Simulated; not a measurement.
# Pd: phonon dispersion

Palladium (Pd, space group Fm3̄m, No. 225), with a = 3.945 Å. Frequencies computed with PBE from force constants that density-functional perturbation theory gave on 8 × 8 × 8 wavevectors (a plane-wave cutoff of 420 eV and 24 × 24 × 24 k-points), at the computed lattice constants. The density of states is smoothed a little. Dots mark the points of the path between which the lines are smooth curves.

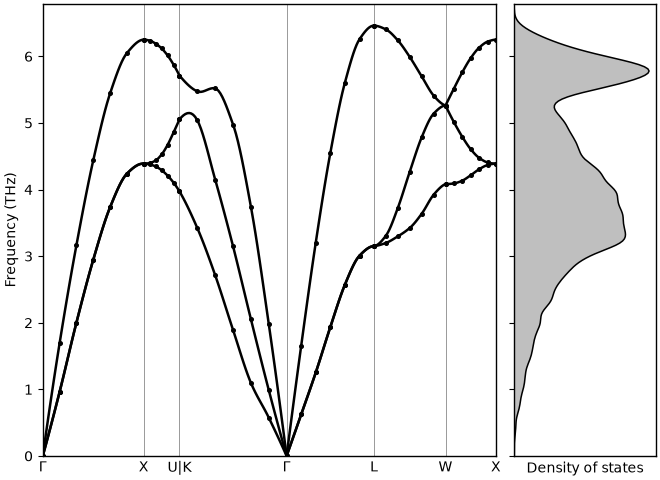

One atom in the primitive cell leaves just the three acoustic branches. The top of the dispersion is 6.46 THz, reached at L. Half of the modes lie below 4.05 THz. Along Γ–X, for example, the two lowest branches coincide: they are the transverse acoustic pair, which reaches 4.39 THz at X. At 300 K the thermal energy kT corresponds to 6.25 THz; the harmonic heat capacity then reaches 96 % of the classical 3R per mole of atoms. The zero-point energy comes to 25.7 meV per atom.

Run time: 7.3 min on 1 × NVIDIA GB200 with 16 threads of Arm Neoverse V2, shared host (DFPT phonons and electron-phonon coupling, PBE, Pd, 1 atom, k-mesh 24×24×24, cutoff 420 eV, q-mesh 8×8×8, dense mesh 44×44×44).
